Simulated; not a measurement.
# AlP: states at the band edges and the Seebeck coefficient

AlP (space group P6₃mc, No. 186), a = 3.830 Å and c = 6.290 Å. Bands from the unnamed code (LDA, 18 × 18 × 10 k-points) were interpolated to a fine mesh. The Boltzmann equation is solved for rigid bands with a constant relaxation time τ.

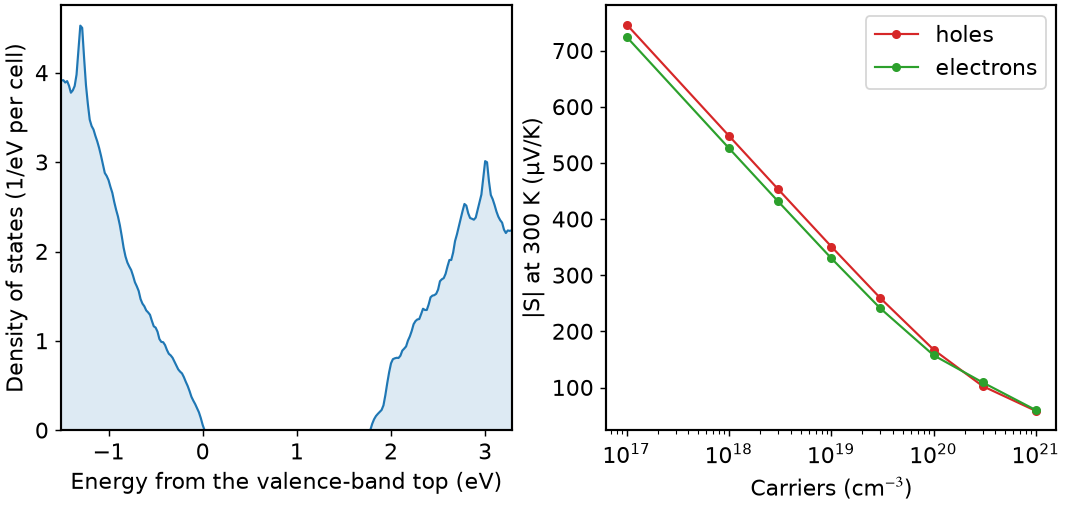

The computed gap is 1.79 eV; gaps from LDA are as a rule too small. Within 0.3 eV of the edges of the gap the cell has 0.14 states below and 0.14 above, both spins counted. The two edges are alike, and so is |S|: 167 µV/K for holes and 158 µV/K for electrons at 10²⁰ cm⁻³. This is not the usual form of AlP, which has the space group F4̄3m.

Wall times in the study that this comes from, which may hold more runs than are used here (unnamed code, LDA, AlP, 4 atoms, cutoff 653.1 eV), all on 4 threads of Arm Neoverse V1, shared host:

| run | k-mesh | dense mesh | runs | wall time |
| --- | --- | --- | --- | --- |
| SCF | 6×6×4 | – | 1 | 1.1 s |
| relaxation of atoms | 9×9×4 | – | 1 | 4 s |
| SCF, dense-mesh levels and bands, from a saved state | 9×9×4 | 18×18×10 | 1 | 14 s |
| SCF and states at listed k-points, from a saved state | 9×9×4 | – | 3 | 3.3 to 13 s each |
